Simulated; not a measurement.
# GaC+ (singlet): one geometry, many settings at distance C1–Ga2 = 2.802 Å

What do other methods and options give for GaC+ (singlet) at this geometry, and how long do they take?

Method: the settings change from run to run; program: unnamed code, Gaussian basis.

35 further runs of the same task are left out: 9 for a known fault of the program, 19 that didn't finish, 7 set aside as unsound or not needed. Runs told in other sessions of the task aren't counted.

## (1) The geometry

The geometry derives from a PBE0/def2-TZVP stationary point (not a proven minimum). One bond is set to the value named and the two fragments are kept rigid. No spin-orbit coupling is included. The filled d shell of Ga may be among the frozen orbitals whatever the setting's name suggests.

2 atoms, charge 1, spin multiplicity 1.

Atoms are counted from 1 here; the program's logs count them from 0.

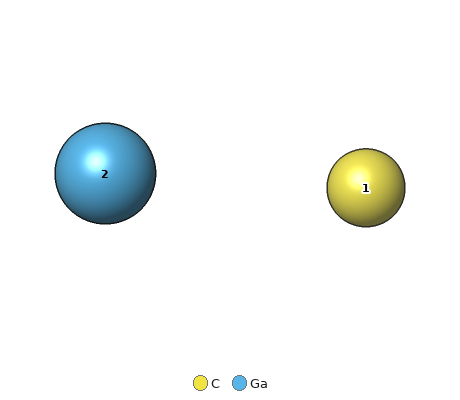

The geometry (carbon yellow, gallium blue); atoms are numbered from 1 in the order of the file.

## (2) BCCD on RHF/STO-3G

File in.yaml:

```yaml
crystal:
  periodic: [false, false, false]
  atoms:
    - {symbol: C, position_ang: [0.000000, 0.000000, 0.000000]}
    - {symbol: Ga, position_ang: [0.000000, 0.000000, 2.802000]}
basis:
  gaussian: {orbitals: STO-3G}
total_charge: 1
magnetization: {spin_polarized: false}
hamiltonian: {pseudopotentials: {relativity: none}}
correlation: {method: bccd, electrons: outside_noble_gas}
output: {forces: true}
```

On the command line:

```sh
$ dft run in.yaml --threads 1 --pin off --events-out ev --progress --plain --max-ram 2393MiB
```

Log, cut to the lines that bear on the results:

```text
Functional definition: HF
  name "HF"
  cite "Fock, Z. Phys. 61, 126 (1930) doi:10.1007/BF01340294"
  parent pbe
[...]
231 factors; integrals over basis functions are off by at most 1.5e-4 eV
[...]
mean field -52729.37533583 eV, -1937.7688023376 hartree, gradient 2.1e-6 eV, S^2 0.000000; 25 other end points of the search recorded, 0 dependent functions left out; unrestricted orbitals would lower it
[...]
determinant -52729.37533583 eV, -1937.7688023376 hartree, with singles and doubles -52731.64489025 eV, -1937.8522069239 hartree
determinant -52729.33989295 eV, -1937.7674998355 hartree, with singles and doubles -52731.60970171 eV, -1937.8509137691 hartree
determinant -52729.12971385 eV, -1937.7597758960 hartree, with singles and doubles -52731.42217843 eV, -1937.8440224154 hartree
determinant -52728.02077223 eV, -1937.7190230433 hartree, with singles and doubles -52730.23141013 eV, -1937.8002624877 hartree
determinant -52728.00902390 eV, -1937.7185913000 hartree, with singles and doubles -52730.22591244 eV, -1937.8000604515 hartree
determinant -52727.98394138 eV, -1937.7176695344 hartree, with singles and doubles -52730.18959471 eV, -1937.7987257994 hartree
determinant -52727.97092528 eV, -1937.7171912018 hartree, with singles and doubles -52730.16484172 eV, -1937.7978161438 hartree
determinant -52727.88691918 eV, -1937.7141040343 hartree, with singles and doubles -52730.13430574 eV, -1937.7966939671 hartree
determinant -52727.82849362 eV, -1937.7119569348 hartree, with singles and doubles -52730.10388370 eV, -1937.7955759778 hartree
determinant -52729.37533583 eV, -1937.7688023376 hartree, with singles and doubles -52731.65568201 eV, -1937.8526035140 hartree
determinant -52729.33989295 eV, -1937.7674998355 hartree, with singles and doubles -52731.62114864 eV, -1937.8513344359 hartree
determinant -52729.12971385 eV, -1937.7597758960 hartree, with singles and doubles -52731.43337089 eV, -1937.8444337310 hartree
[...]
unrestricted determinant -52734.44761932 eV, -1937.9552053176 hartree, S^2 2.0327
15 core orbitals not correlated, not the lowest: weight in the atoms' cores, before any rotation towards them, 0.912 or more for the frozen orbitals, at most 0.051 for the correlated occupied ones
reference -52729.12971385 eV, -1937.7597758960 hartree; 3, 3 occupied and 5, 5 virtual orbitals, 231 factors
second order -1.29506939 eV of doubles, -0.00000000 eV of singles
cycle   1  -2.30641962 eV  change   -2.8e-3 eV  update   1.7e-3
[...]
cycle  14  -2.30595161 eV  change   -3.6e-7 eV  update   3.7e-7
[...]
WARN: the method's energy lies above the unrestricted determinant's, so it is not that of the lowest state
Total energy: -52731.43566545 eV, -1937.8445180546 hartree
Atom 0 at     0.000000     0.000000     0.000000 Å, force     0.000000    -0.000000     1.240107 eV/Å
Atom 1 at     0.000000     0.000000     2.802000 Å, force     0.000000    -0.000000    -1.240107 eV/Å
Dipole moment:     0.000000    -0.000000    -0.405666 e Å
```

It took 6.5 s on 1 thread of Arm Neoverse V2, shared host.

From the report: correlation -2.3060 eV; largest double amplitude 0.12. The report marks this result as in doubt.

## (3) CISD/pcseg-2

File in.yaml:

```yaml
crystal:
  periodic: [false, false, false]
  atoms:
    - {symbol: C, position_ang: [0.000000, 0.000000, 0.000000]}
    - {symbol: Ga, position_ang: [0.000000, 0.000000, 2.802000]}
basis:
  gaussian: {orbitals: pcseg-2}
total_charge: 1
correlation: {active_space: {ras: {orbitals: [3, 0, 55], electrons: 6, max_holes: 2, max_particles: 2}, fixed_orbitals: true}}
accuracy: high
```

The command is unchanged.

Log:

```text
Functional definition: HF
  name "HF"
  cite "Fock, Z. Phys. 61, 126 (1930) doi:10.1007/BF01340294"
  parent pbe
  exchange = exact_x
  correlation = 0
973 factors; integrals over basis functions are off by at most 4.3e-9 eV
mean field evaluation 1: about -53349.4909 eV, gradient 1.7e1 eV
mean field evaluation 2: about -53349.5020 eV, gradient 1.7e1 eV
mean field evaluation 4: about -53351.2227 eV, gradient 1.8e0 eV
mean field evaluation 8: about -53351.2575 eV, gradient 2.4e-1 eV
mean field evaluation 16: about -53351.2581 eV, gradient 4.6e-8 eV
mean field evaluation 32: about -53351.9497 eV, gradient 6.0e-8 eV
mean field evaluation 64: about -53351.8056 eV, gradient 1.2e0 eV
mean field evaluation 96: about -53351.9497 eV, gradient 1.5e-8 eV
mean field -53351.94965844 eV, -1960.6479866975 hartree, gradient 1.5e-8 eV, S^2 0.000000; 9 other end points of the search recorded, 0 dependent functions left out
reference -53351.94965844 eV, -1960.6479866975 hartree; 18, 18 occupied and 55, 55 virtual orbitals, 973 factors
state -53355.85432054 eV, -1960.7914803828 hartree
Total energy: -53355.85432054 eV, -1960.7914803828 hartree
```

Run time: 3.5 s. Hardware: 1 thread of Arm Neoverse V2, shared host.

From the report: 10,390 determinants.

## (4) CASSCF(4,6)/cc-pVDZ

File in.yaml:

```yaml
crystal:
  periodic: [false, false, false]
  atoms:
    - {symbol: C, position_ang: [0.000000, 0.000000, 0.000000]}
    - {symbol: Ga, position_ang: [0.000000, 0.000000, 2.802000]}
basis:
  gaussian: {orbitals: cc-pVDZ}
total_charge: 1
correlation: {active_space: {window: {electrons: 4, orbitals: 6}}}
accuracy: high
output: {forces: true}
```

The command is unchanged.

Log, cut to the lines that bear on the results:

```text
Functional definition: HF
  name "HF"
  cite "Fock, Z. Phys. 61, 126 (1930) doi:10.1007/BF01340294"
  parent pbe
[...]
775 factors; integrals over basis functions are off by at most 4.4e-9 eV
[...]
mean field -53350.78885971 eV, -1960.6053281308 hartree, gradient 1.8e-8 eV, S^2 0.000000; 8 other end points of the search recorded, 0 dependent functions left out
reference -53350.78885971 eV, -1960.6053281308 hartree; 18, 18 occupied and 23, 23 virtual orbitals, 775 factors
state -53352.61080705 eV, -1960.6722834605 hartree
[...]
Total energy: -53352.61080705 eV, -1960.6722834605 hartree
Atom 0 at     0.000000     0.000000     0.000000 Å, force    -0.000000     0.000000     0.009437 eV/Å
Atom 1 at     0.000000     0.000000     2.802000 Å, force     0.000000    -0.000000    -0.009437 eV/Å
Dipole moment:     0.000000    -0.000000    -0.217903 e Å
```

It took 7 s on 1 thread of Arm Neoverse V2, shared host.

From the report: 225 determinants; active occupations 1.91, 1.90, 0.05, 0.05, 0.04, 0.04.

## (5) CCSD on UHF/def2-SVP

File in.yaml:

```yaml
crystal:
  periodic: [false, false, false]
  atoms:
    - {symbol: C, position_ang: [0.000000, 0.000000, 0.000000]}
    - {symbol: Ga, position_ang: [0.000000, 0.000000, 2.802000]}
basis:
  gaussian: {orbitals: def2-SVP}
total_charge: 1
magnetization: {spin_polarized: true, initial_magnetization: 0}
correlation: {method: ccsd, electrons: outside_noble_gas}
scf: {lower_state_search: off}
output: {forces: true}
```

Launched as before.

Log, cut to the lines that bear on the results:

```text
Functional definition: HF
  name "HF"
  cite "Fock, Z. Phys. 61, 126 (1930) doi:10.1007/BF01340294"
  parent pbe
[...]
463 factors; integrals over basis functions are off by at most 5.0e-4 eV
[...]
mean field -53345.11161054 eV, -1960.3966930720 hartree, gradient 7.3e-6 eV, S^2 1.029633; 3 other end points of the search recorded, 0 dependent functions left out
15 core orbitals not correlated: weight in the atoms' cores, before any rotation towards them, 1.000 or more for the frozen orbitals, at most 0.000 for the correlated occupied ones
reference -53345.11161054 eV, -1960.3966930720 hartree; 3, 3 occupied and 28, 28 virtual orbitals, 463 factors
second order -2.05897631 eV of doubles, -0.00000000 eV of singles
cycle   1  -2.62890250 eV  change   -5.7e-1 eV  update   7.4e-2
[...]
cycle  29  -3.18934708 eV  change    5.6e-9 eV  update   2.3e-8
[...]
Total energy: -53348.30095762 eV, -1960.5138994154 hartree
Atom 0 at     0.000000     0.000000     0.000000 Å, force    -0.000000     0.000000    -0.037446 eV/Å
Atom 1 at     0.000000     0.000000     2.802000 Å, force     0.000000    -0.000000     0.037446 eV/Å
Dipole moment:     0.000000    -0.000000     0.041560 e Å
Checks for a lower state left out: starts, cluster_reference, orbital_swaps, neighbouring_geometries, increment
```

It took 3.1 s on 1 thread of Arm Neoverse V2, shared host.

From the report: ⟨S²⟩ of the determinant 1.030 (pure singlet: 0.00); correlation -3.1893 eV; T1 0.015; largest double amplitude 0.21. The determinant of CCSD (⟨S²⟩ 1.03) is far from a pure spin state, so its energy mixes those of several spin states; that is harmless only where they are near-degenerate.

## (6) CISD/6-31G

File in.yaml:

```yaml
crystal:
  periodic: [false, false, false]
  atoms:
    - {symbol: C, position_ang: [0.000000, 0.000000, 0.000000]}
    - {symbol: Ga, position_ang: [0.000000, 0.000000, 2.802000]}
basis:
  gaussian: {orbitals: 6-31G, fitting: {mean_field: def2-universal-jkfit}}
total_charge: 1
correlation: {active_space: {ras: {orbitals: [3, 0, 20], electrons: 6, max_holes: 2, max_particles: 2}, fixed_orbitals: true}}
```

The command is unchanged.

Log:

```text
Functional definition: HF
  name "HF"
  cite "Fock, Z. Phys. 61, 126 (1930) doi:10.1007/BF01340294"
  parent pbe
  exchange = exact_x
  correlation = 0
341 factors; integrals over basis functions are off by at most 2.2e-3 eV
mean field evaluation 1: about -53340.7203 eV, gradient 1.4e1 eV
mean field evaluation 2: about -53341.8880 eV, gradient 4.1e0 eV
mean field evaluation 4: about -53342.0028 eV, gradient 6.0e-1 eV
mean field evaluation 8: about -53342.0683 eV, gradient 5.2e-1 eV
mean field evaluation 16: about -53334.0617 eV, gradient 2.2e1 eV
mean field evaluation 32: about -53342.3324 eV, gradient 2.1e0 eV
mean field -53342.67135936 eV, -1960.3070154951 hartree, gradient 1.6e-6 eV, S^2 0.000000; 8 other end points of the search recorded, 0 dependent functions left out
reference -53342.67135936 eV, -1960.3070154951 hartree; 18, 18 occupied and 20, 20 virtual orbitals, 341 factors
state -53345.20620449 eV, -1960.4001693354 hartree
Total energy: -53345.20620449 eV, -1960.4001693354 hartree
```

Run time: 0.84 s. Hardware: 1 thread of Arm Neoverse V2, shared host.

From the report: 1,579 determinants.

(Part 1 of 2 ends here.)
